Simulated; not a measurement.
# PbSO (model structure): what the settings do to the optical spectrum

Settings are changed, step by step, from a base run on PbSO (model structure). The cell was made here by substitution or stacking, whether or not such a phase is known. It was built so: 2 of the 4 O atoms of the cell replaced by S in the P4_2/mnm structure of PbO2.

Method: DFT, PBE, plane-wave PAW, default files, scalar-relativistic, independent-particle optical response without local fields.

## Step 1: The structure

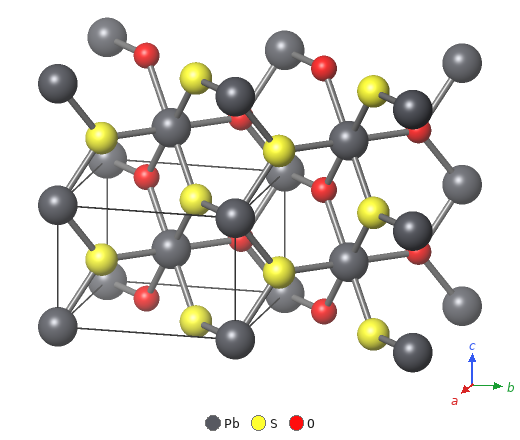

The starting structure, seen slightly off an axis (lead dark grey, sulfur yellow, oxygen red). 1×2×2 cells are drawn. Some periodic images of atoms are drawn too.

## Step 2: Relaxation

Spectra hang on bond lengths, so the cell is first brought to its minimum.

This step: DFT, PBE, plane-wave PAW, default files, scalar-relativistic, relaxation.

The input, input.yaml:

```yaml
crystal:
  lattice:
    - [5.58365421, 0.0, 0.0]
    - [0.0, 5.58365421, 0.0]
    - [0.0, 0.0, 3.81565284]
  atoms:
    - { symbol: Pb, position: [0.5, 0.5, 0.5] }
    - { symbol: Pb, position: [0.0, 0.0, 0.0] }
    - { symbol: S, position: [0.8072, 0.1928, 0.5] }
    - { symbol: S, position: [0.6928, 0.6928, 0.0] }
    - { symbol: O, position: [0.1928, 0.8072, 0.5] }
    - { symbol: O, position: [0.3072, 0.3072, 0.0] }
kpoints:
  mp_grid: { grid: [4, 4, 6] }
scf:
  occupations: { method: fermi_dirac, width: 0.05 }
hamiltonian:
  xc: pbe
  pseudopotentials: { kind: paw }
output:
  forces: true
  stress: true
relax:
  f_tol: 0.02
  max_steps: 50
  cell: {}
```

The run is started by

```sh
> dft run input.yaml --threads 2 --pin off --max-ram 5120MiB --backend cpu --events-out ev --progress --plain --runs-dir out
```

Numbers of over 12 decimals in the logs are rounded to 6 here.

The log of the run:

```text
Engine: dft, aarch64-unknown-linux-gnu
Pseudopotentials: kind: paw
Pseudopotential: Pb, paw, valence charge 14, recommended cutoff 420 eV (normal), Pb.paw
Pseudopotential: S, paw, valence charge 6, recommended cutoff 420 eV (normal), S.paw
Pseudopotential: O, paw, valence charge 6, recommended cutoff 420 eV (normal), O.paw
Functional definition: PBE
  parameter kappa = 0.804
[...]
cell:  # Å, volume = 143.0702 Å³
    - [7.784777, 0.0, 0.0]
    - [0.0, 5.100730, 0.0]
    - [0.0, 0.0, 3.603052]
  atoms:
    - { symbol: Pb, position: [0.411608, 0.527263, 0.5] }
    - { symbol: Pb, position: [0.088392, 0.027263, 0.0] }
    - { symbol: S, position: [0.874670, 0.164640, 0.5] }
    - { symbol: S, position: [0.625330, 0.664640, 0.0] }
    - { symbol: O, position: [0.202598, 0.808097, 0.5] }
    - { symbol: O, position: [0.297402, 0.308097, 0.0] }
[key lines of the parts left out:]
SCF converged after 5 iterations
Free energy (F): -26748.505437 eV
Fermi energy:    4.849586 eV
P = ⅓ Tr σ = -0.0107 GPa (-0.107 kbar)
```

Wall time 5.7 min (2 threads of Arm Neoverse V2, shared host); peak memory 0.43 GiB; 11 min of CPU time.

The steps of the relaxation (22 of 44):

| step | energy less that of the first step (eV) | largest force component (eV/Å) | pressure (GPa) | volume (Å³) |
| --- | --- | --- | --- | --- |
| 1 | 0.0000 | 4.8291 | 6.81 | 118.96 |
| 3 | -1.7529 | 1.3112 | 0.27 | 122.64 |
| 5 | -1.9707 | 0.0579 | -0.53 | 122.97 |
| 7 | -1.9840 | 0.0269 | 0.10 | 120.90 |
| 9 | -1.9854 | 0.0144 | 0.01 | 120.47 |
| 11* | -2.0109 | 0.0059 | 0.25 | 120.44 |
| 13 | -2.0190 | 0.0369 | -0.02 | 123.24 |
| 15 | -2.0175 | 0.0240 | -0.01 | 125.01 |
| 17 | -2.0171 | 0.0049 | 0.00 | 125.40 |
| 19* | -2.0325 | 0.0033 | 0.09 | 125.60 |
| 21 | -2.0360 | 0.0385 | 0.00 | 130.29 |
| 24 | -2.0348 | 0.0094 | 0.04 | 132.61 |
| 26 | -2.0337 | 0.0018 | 0.01 | 133.30 |
| 28 | -2.0614 | 0.0613 | -0.06 | 134.24 |
| 30 | -2.0623 | 0.0231 | -0.18 | 138.34 |
| 32 | -2.0628 | 0.0279 | 0.09 | 138.18 |
| 34* | -2.0743 | 0.0097 | 0.11 | 138.10 |
| 36 | -2.0743 | 0.0357 | 0.01 | 140.72 |
| 38 | -2.0725 | 0.0184 | -0.11 | 142.20 |
| 40 | -2.0733 | 0.0010 | 0.00 | 141.83 |
| 42 | -2.0790 | 0.0042 | 0.01 | 142.55 |
| 44* | -2.0800 | 0.0112 | -0.01 | 143.07 |

Relaxation steps marked * repeat the geometry before them on a plane-wave basis chosen anew for their cell, so energy and pressure can jump there. Other such steps can lie between the rows shown. Relaxation step 38 was tried and not accepted.

The run keeps the 4 symmetry operations that it works with, so distortions that break them were not tested.

| cell as run | before | after | change |
| --- | --- | --- | --- |
| a (Å) | 5.584 | 7.785 | +39.4 % |
| b (Å) | 5.584 | 5.101 | -8.6 % |
| c (Å) | 3.816 | 3.603 | -5.6 % |
| volume (Å³/atom) | 19.83 | 23.85 | +20.3 % |

The atoms that moved most (Å, as changes of fractional coordinates times the final cell):

| atom | dx | dy | dz | length |
| --- | --- | --- | --- | --- |
| Pb1 | -0.688 | 0.139 | 0.000 | 0.702 |
| Pb2 | 0.688 | 0.139 | 0.000 | 0.702 |
| S3 | 0.525 | -0.144 | 0.000 | 0.545 |
| S4 | -0.525 | -0.144 | 0.000 | 0.545 |
| O6 | -0.076 | 0.005 | 0.000 | 0.076 |
| O5 | 0.076 | 0.005 | 0.000 | 0.076 |

Final coordinates:

```xyz
6
Lattice="7.7848 0.0000 0.0000 0.0000 5.1007 0.0000 0.0000 0.0000 3.6031" Properties=species:S:1:pos:R:3 pbc="T T T"
Pb    3.2043    2.6894    1.8015
Pb    0.6881    0.1391    0.0000
S     6.8091    0.8398    1.8015
S     4.8681    3.3901    0.0000
O     1.5772    4.1219    1.8015
O     2.3152    1.5715    0.0000
```

The relaxation ends with a largest force component of 0.011 eV/Å and a pressure of -0.01 GPa.

## Step 3: Spectrum

The spectrum is a sum over vertical transitions between filled and empty bands at the fixed density, so many empty bands are needed.

This step: DFT, PBE, plane-wave PAW, default files, scalar-relativistic, independent-particle optical response without local fields.

The input, input.yaml:

```yaml
crystal:
  lattice:
    - [7.7847772364, 0.0, 0.0]
    - [0.0, 5.1007299926, 0.0]
    - [0.0, 0.0, 3.6030520642]
  atoms:
    - { symbol: Pb, position: [0.4116082518, 0.5272634179, 0.5] }
    - { symbol: Pb, position: [0.0883917482, 0.0272634179, 0.0] }
    - { symbol: S, position: [0.8746703469, 0.1646396894, 0.5] }
    - { symbol: S, position: [0.6253296531, 0.6646396894, 0.0] }
    - { symbol: O, position: [0.2025979056, 0.8080968927, 0.5] }
    - { symbol: O, position: [0.2974020944, 0.3080968927, 0.0] }
kpoints:
  mp_grid: { grid: [3, 5, 6] }
scf:
  occupations: { method: gaussian, width: 0.02 }
hamiltonian:
  xc: pbe
  pseudopotentials: { kind: paw }
output:
  optics:
    e_range: [0, 20]
    de: 0.05
    sigma: 0.15
    nscf_kmesh: { grid: [3, 5, 7] }
    bands: auto
```

The log of the run:

```text
[...]
Crystal: 6 atoms, lattice volume = 143.070 Å³
Basis set: ecut = 420 eV, 2799 PW (Γ)
Bands: 32, of which v1, the nominal top of the filled ones, is band 26 counted from 1 (25 counted from 0)
[...]
k-points: 24 of 90 (time reversal used)
[...]
SCF 1 converged in 11 iterations: F = -26748.505361 eV  dr2 = 4.81e-12
[...]
SCF converged after 11 iterations
Free energy (F): -26748.505361 eV
[...]
Fermi energy:    4.804499 eV
[...]
(head of the table of spectra)
# eps_inf(xx yy zz) = 13.411702 9.480129 15.932773
# eps_inf_bands = all
# eps_inf_summed_bands(xx yy zz) = 13.381563 9.449414 15.902375
# eps_inf_completed(xx yy zz) = 13.411702 9.480129 15.932773
# k_sum = mesh_cells
# eps2_relative_error = 0.0006
# eps_inf_relative_error = 0.0038
# f_sum_n_eff(xx yy zz) = 48.102367 48.091185 47.910544 of n_electrons = 52.000000
# f_sum_n_eff_momentum_only(xx yy zz) = 36.046605 35.914938 36.311144
# n_bands = 123
# n_bands_set_by = photon_energy
# valid_up_to_ev = 39.231265
# evaluated_top_ev = 60.200000
# all_electron_strengths = true
# band_completion = completed
# lanczos_steps = 5
# wanted_up_to_ev = 29.923221
# change_inside_cells = 0.0005 (estimated)
```

Wall time 5.1 min (2 threads); peak memory 1.3 GiB; 10 min of CPU time.

This step gave:

* electronic dielectric constant ε∞, mean over x, y and z (by symmetry where fewer were run): 12.94
* absorption onset, first axis (α over 10⁴ cm⁻¹, or the direct gap if that lies higher): 0.5554 eV
* main peak of Im epsilon, first axis: 1.760 eV
* centre of weight of the strongest loss peak in the window: 15.91 eV
* photocurrent from vertical transitions in a film 500 nm thick on a perfect mirror (two passes), AM1.5G, no front reflection, all carriers collected: 66.00 mA/cm²
* least direct gap on the mesh: 0.3666 eV
* bands summed: 123
* spectra valid up to: 39.23 eV
* program's estimate of the k-sum error in Im epsilon: 0.06 %
* electrons in the f-sum: 48.10

The Im ε has structure finer than the step of the table below, so its rows give means over 1 eV, whole bins alone (the curve runs from 0 to 20 eV). Peaks (eV: height): E ∥ x 1.1: 11.3, 1.8: 16.9, 2.4: 7.95, 4.9: 9.65, 7.9: 5.20; E ∥ y 0.8: 4.30, 1.8: 10.0, 4.8: 4.34, 6.0: 4.05, 7.9: 4.15; E ∥ z 1.8: 16.8, 2.5: 8.37, 4.9: 16.3.

Table of Im ε by photon energy; means over each step:

| photon energy (eV) | E ∥ x | E ∥ y | E ∥ z |
| --- | --- | --- | --- |
| 1 | 7.19 | 3.54 | 6.07 |
| 2 | 9.86 | 6.16 | 9.97 |
| 3 | 4.23 | 2.59 | 6.79 |
| 4 | 3.58 | 1.73 | 4.10 |
| 5 | 8.08 | 3.11 | 12.8 |
| 6 | 4.41 | 3.12 | 5.68 |
| 7 | 2.71 | 2.11 | 2.91 |
| 8 | 4.36 | 3.63 | 3.39 |
| 9 | 2.90 | 3.59 | 2.42 |
| 10 | 2.45 | 2.88 | 1.61 |
| 11 | 1.68 | 2.76 | 1.46 |
| 12 | 1.50 | 3.19 | 1.42 |
| 13 | 1.46 | 1.98 | 1.22 |
| 14 | 0.754 | 1.21 | 0.750 |
| 15 | 0.641 | 0.913 | 0.649 |
| 16 | 0.648 | 0.665 | 0.547 |
| 17 | 0.564 | 0.631 | 0.513 |
| 18 | 0.502 | 0.494 | 0.395 |
| 19 | 0.366 | 0.340 | 0.317 |

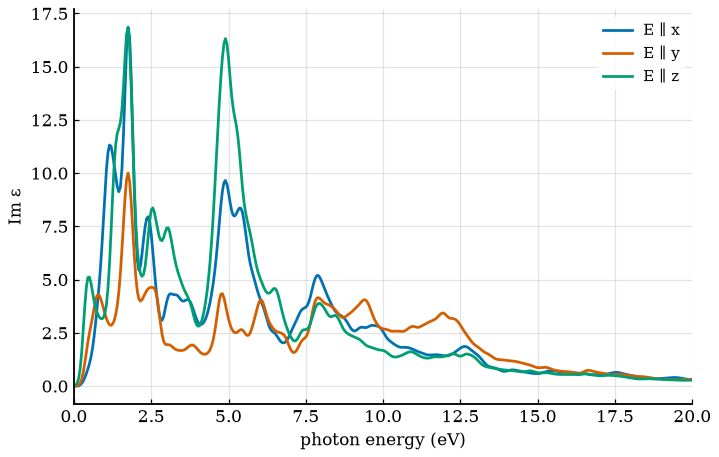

Im ε against photon energy.

## Step 4: Spin-orbit coupling

Spin-orbit coupling splits p, d and f bands, most on heavy atoms, and doubles the states to solve for.

This step: DFT, PBE, plane-wave PAW, default files, with spin-orbit coupling, independent-particle optical response without local fields.

input.yaml, as its differences from that of step 3:

```diff
@@ -18,6 +18,9 @@
   xc: pbe
-  pseudopotentials: { kind: paw }
+  pseudopotentials: { kind: paw_fr }
+magnetization:
+  noncollinear: true
+  spin_orbit: true
 output:
   optics:
-    e_range: [0, 20]
+    e_range: [0, 15]
     de: 0.05
@@ -25,2 +28,2 @@
     nscf_kmesh: { grid: [3, 5, 7] }
-    bands: auto
+    bands: { spectra_wanted_up_to: 15 }
```

The log of the run:

```text
[...]
Crystal: 6 atoms, lattice volume = 143.070 Å³
Basis set: ecut = 420 eV, 2799 PW (Γ)
Bands: 64, of which v1, the nominal top of the filled ones, is band 52 counted from 1 (51 counted from 0)
[...]
k-points: 24 of 90 (time reversal used)
[...]
SCF 1 converged in 14 iterations: F = -26825.523162 eV  dr2 = 5.71e-12
[...]
SCF converged after 14 iterations
Magnetization: |M| = 0.0000 μB,  M = (+0.0000, +0.0000, +0.0000) μB
[...]
Free energy (F): -26825.523162 eV
[...]
Fermi energy:    4.769501 eV
[...]
(head of the table of spectra)
# eps_inf(xx yy zz) = 13.500966 9.580158 15.409471
# eps_inf_bands = all
# eps_inf_summed_bands(xx yy zz) = 13.390306 9.468766 15.298945
# eps_inf_completed(xx yy zz) = 13.500966 9.580158 15.409471
# k_sum = mesh_cells
# eps2_relative_error = 0.0006
# eps_inf_relative_error = 0.0038
# f_sum_n_eff(xx yy zz) = 32.900481 32.960533 32.945093 of n_electrons = 52.000000
# f_sum_n_eff_momentum_only(xx yy zz) = 29.876447 29.690213 30.223524
# n_bands = 144
# n_bands_set_by = photon_energy
# valid_up_to_ev = 22.780630
# evaluated_top_ev = 44.050000
# all_electron_strengths = true
# band_completion = completed
# lanczos_steps = 9
# wanted_up_to_ev = 15.000000
# change_inside_cells = 0.0014 (estimated)
```

It took 24 min on 2 threads; peak memory 2.7 GiB; 43 min of CPU time.

This step gave:

```
electronic dielectric constant ε∞, mean over x, y and z (by symmetry where fewer were run)                                                          : 12.83
absorption onset, first axis (α over 10⁴ cm⁻¹, or the direct gap if that lies higher)                                                               : 0.5242 eV
main peak of Im epsilon, first axis                                                                                                                 : 1.783 eV
photocurrent from vertical transitions in a film 500 nm thick on a perfect mirror (two passes), AM1.5G, no front reflection, all carriers collected : 66.14 mA/cm²
least direct gap on the mesh                                                                                                                        : 0.3708 eV
bands summed                                                                                                                                        : 144
spectra valid up to                                                                                                                                 : 22.78 eV
electrons in the f-sum                                                                                                                              : 32.90
```

The runs together, line E ∥ x. The Im ε, E ∥ x by photon energy; read off at these points:

| photon energy (eV) | base run | spin-orbit coupling |
| --- | --- | --- |
| 0.0 | 0 | 0 |
| 1.0 | 9.01 | 8.86 |
| 1.2 | 11.2 | 11.0 |
| 1.8 | 16.4 | 16.1 |
| 2.0 | 7.19 | 7.89 |
| 2.4 | 7.95 | 7.78 |
| 3.0 | 3.96 | 3.78 |
| 4.0 | 3.03 | 3.42 |
| 4.8 | 9.14 | 10.0 |
| 5.0 | 9.08 | 9.68 |
| 6.0 | 4.18 | 3.96 |
| 7.0 | 2.48 | 2.68 |
| 8.0 | 4.95 | 4.50 |
| 9.0 | 2.64 | 2.57 |
| 10.0 | 2.55 | 2.50 |
| 11.0 | 1.70 | 1.68 |
| 12.0 | 1.42 | 1.46 |
| 13.0 | 1.52 | 1.48 |
| 14.0 | 0.707 | 0.738 |
| 15.0 | 0.585 | 0.635 |
| 16.0 | 0.655 | - |
| 17.0 | 0.545 | - |
| 18.0 | 0.506 | - |
| 19.0 | 0.358 | - |
| 20.0 | 0.305 | - |

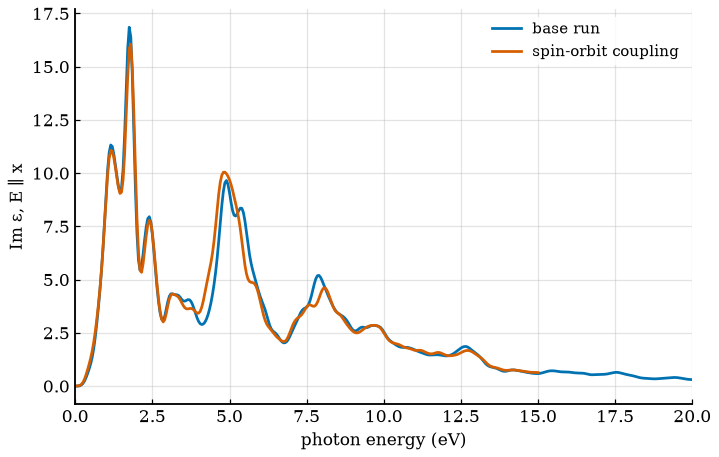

Im ε, E ∥ x against photon energy.

ε∞ goes from 12.9 to 12.8, the least direct gap goes from 0.367 to 0.371 eV, the onset goes from 0.555 to 0.524 eV and the main peak goes from 1.76 to 1.78 eV, at 4.8 times the base run's time.

## Step 5: Bands of the ground state alone

Transitions reach only as high as the empty bands summed, and the bands left out also lower the static response.

This step: DFT, PBE, plane-wave PAW, default files, scalar-relativistic, independent-particle optical response without local fields.

input.yaml, the sections that differ from step 4:

```yaml
scf:
  occupations: { method: gaussian, width: 0.02 }
  n_extra_bands: 10
hamiltonian:
  xc: pbe
  pseudopotentials: { kind: paw }
output:
  optics:
    e_range: [0, 20]
    de: 0.05
    sigma: 0.15
    nscf_kmesh: { grid: [3, 5, 7] }
    bands: scf
# crystal, kpoints: as in step 4
# magnetization: removed
```

The log of the run:

```text
[...]
Crystal: 6 atoms, lattice volume = 143.070 Å³
Basis set: ecut = 420 eV, 2799 PW (Γ)
Bands: 36, of which v1, the nominal top of the filled ones, is band 26 counted from 1 (25 counted from 0)
[...]
k-points: 24 of 90 (time reversal used)
[...]
SCF 1 converged in 11 iterations: F = -26748.505361 eV  dr2 = 4.15e-12
[...]
SCF converged after 11 iterations
Free energy (F): -26748.505361 eV
[...]
Fermi energy:    4.804499 eV
[...]
(head of the table of spectra)
# eps_inf(xx yy zz) = 12.855750 8.772015 15.415352
# eps_inf_bands = summed_by_request
# eps_inf_summed_bands(xx yy zz) = 12.855750 8.772015 15.415352
# k_sum = mesh_cells
# eps2_relative_error = 0.0022
# eps_inf_relative_error = 0.0040
# f_sum_n_eff(xx yy zz) = 17.652956 15.194326 18.798064 of n_electrons = 52.000000
# f_sum_n_eff_momentum_only(xx yy zz) = 17.377246 14.592296 18.844456
# n_bands = 36
# valid_up_to_ev = 7.813475
# loss_band_truncation_warned_of = loss_summed_bands_xx loss_summed_bands_yy loss_summed_bands_zz
# evaluated_top_ev = 28.750000
# all_electron_strengths = true
```

It took 59 s on 2 threads; peak memory 0.66 GiB.

Read-outs, printed or worked out from the files:

| Item | Value |
| --- | --- |
| electronic dielectric constant ε∞, mean over x, y and z (by symmetry where fewer were run) | 12.35 |
| absorption onset, first axis (α over 10⁴ cm⁻¹, or the direct gap if that lies higher) | 0.5532 eV |
| main peak of Im epsilon, first axis | 1.760 eV |
| photocurrent from vertical transitions in a film 500 nm thick on a perfect mirror (two passes), AM1.5G, no front reflection, all carriers collected | 66.06 mA/cm² |
| least direct gap on the mesh | 0.3666 eV |
| bands summed | 36 |
| spectra valid up to | 7.813 eV |
| program's estimate of the k-sum error in Im epsilon | 0.22 % |
| electrons in the f-sum | 17.65 |

The runs together, line E ∥ x. Im ε, E ∥ x against photon energy; read off at these points:

| photon energy (eV) | base run | bands of the ground state alone |
| --- | --- | --- |
| 0.0 | 0 | 0 |
| 1.0 | 9.01 | 9.01 |
| 1.2 | 11.2 | 11.3 |
| 1.8 | 16.4 | 16.4 |
| 2.0 | 7.19 | 7.20 |
| 2.4 | 7.95 | 7.95 |
| 3.0 | 3.96 | 3.95 |
| 4.0 | 3.03 | 3.04 |
| 5.0 | 9.08 | 9.08 |
| 6.0 | 4.18 | 4.18 |
| 7.0 | 2.48 | 2.47 |
| 8.0 | 4.95 | - |
| 9.0 | 2.64 | - |
| 10.0 | 2.55 | - |
| 11.0 | 1.70 | - |
| 12.0 | 1.42 | - |
| 13.0 | 1.52 | - |
| 14.0 | 0.707 | - |
| 15.0 | 0.585 | - |
| 16.0 | 0.655 | - |
| 17.0 | 0.545 | - |
| 18.0 | 0.506 | - |
| 19.0 | 0.358 | - |
| 20.0 | 0.305 | - |

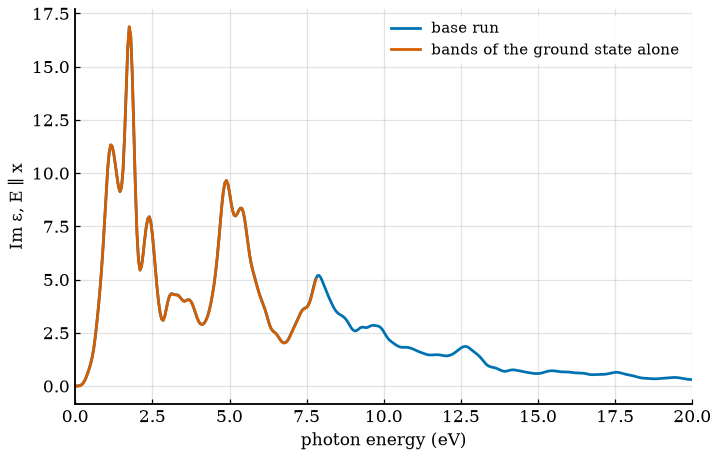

Im ε, E ∥ x, plotted against photon energy.

ε∞ goes from 12.9 to 12.3, the least direct gap stays at 0.367 eV, the onset goes from 0.555 to 0.553 eV and the main peak stays at 1.76 eV, in 19 % of the base run's time. This run lacks the estimate for the higher bands; the summed bands alone gave 12.9 in the other.

(Part 1 of 2 ends here.)

[Logs are printed without paths, hosts, clocks, repeated set-up lines and the standing remarks that a program may print on its own settings, such as how far it seeks lower states.]

[Hosts, paths, dates, database ids (printed as entryN), source tags and the programs' standing remarks are cut or masked in the printed files.]
